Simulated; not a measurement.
# Formation energy of Te_O in SrO

Te on an O site (Te_O) in SrO (Fm3̄m), in a supercell of 54 atoms, by r²SCAN. Formation energies are given with chemical potentials of the pure elements. For O that is the O-rich limit. Other conditions shift all charge states alike, by an amount that depends on the compounds of Te too. The solid line is the lowest formation energy, dotted lines continue each charge state, and the slope is the charge.

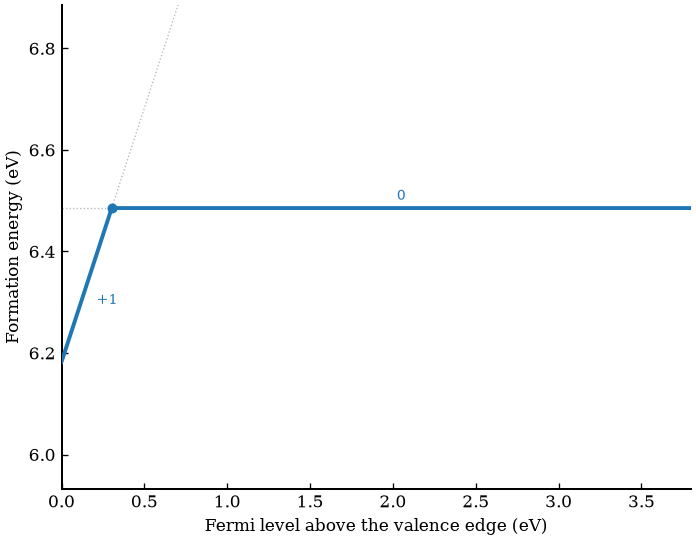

As the Fermi level rises through the gap, the lowest state goes +1 → 0. The transition level is ε(+1/0) = 0.30 eV above the valence edge.

Charge states from +1 to −1 were run. In charge state −1 carriers would sit in a band of the host, so it is left out. Charged states carry corrections for the periodic images and the potential's zero, of up to 0.49 eV. The gap is 3.80 eV in r²SCAN, as a rule still less than the measured one. The chemical potential of Te is that of the pure element; where a compound with the host's elements holds it more firmly, the true limit is lower, which raises all these energies alike and leaves the levels alone.

Values given without a source come from calculations.

Measured cost of this study's runs, whether or not they are used above, all on 4 threads of Arm Neoverse V1, shared host:

| run | level | formula | atoms | charge | k-mesh | cutoff | runs | wall time |
| --- | --- | --- | --- | --- | --- | --- | --- | --- |
| relaxation of atoms | r2SCAN, spin-polarised | Sr27TeO26 | 54 | -1 | 1×1×1 | 500 eV | 1 | 5.7 min |
| relaxation of atoms | r2SCAN | Sr27TeO26 | 54 | 0 | 1×1×1 | 500 eV | 1 | 2.1 min |
| relaxation of atoms | r2SCAN, spin-polarised | Sr27TeO26 | 54 | +1 | 1×1×1 | 500 eV | 1 | 9.3 min |
| SCF | r2SCAN | SrO | 2 in the unit cell | 0 | 1×1×1 | 500 eV | 1 | 20 s |
| SCF and bands | r2SCAN | SrO | 2 | 0 | 9×9×9 | 500 eV | 2 | 1.5 s each |
| SCF and fields at the nuclei, from a saved state | r2SCAN, spin-polarised | Sr27TeO26 | 54 | -1 | 2×2×2 | 500 eV | 1 | 6.5 min |
| SCF, from a saved state | r2SCAN | Sr27TeO26 | 54 | 0 | 2×2×2 | 500 eV | 3 | 2.2 to 2.4 min each |
| SCF and fields at the nuclei, from a saved state | r2SCAN, spin-polarised | Sr27TeO26 | 54 | +1 | 2×2×2 | 500 eV | 1 | 8 min |
| SCF | r2SCAN | SrO | 54 | 0 | 2×2×2 | 500 eV | 1 | 36 s |
| place-levels (post-processing) | r2SCAN | Sr27TeO26 | 54 | 0 | – | – | 1 | 0.42 s |

Each time is that of one step. Some steps read the files of earlier runs, which need not all be listed here.
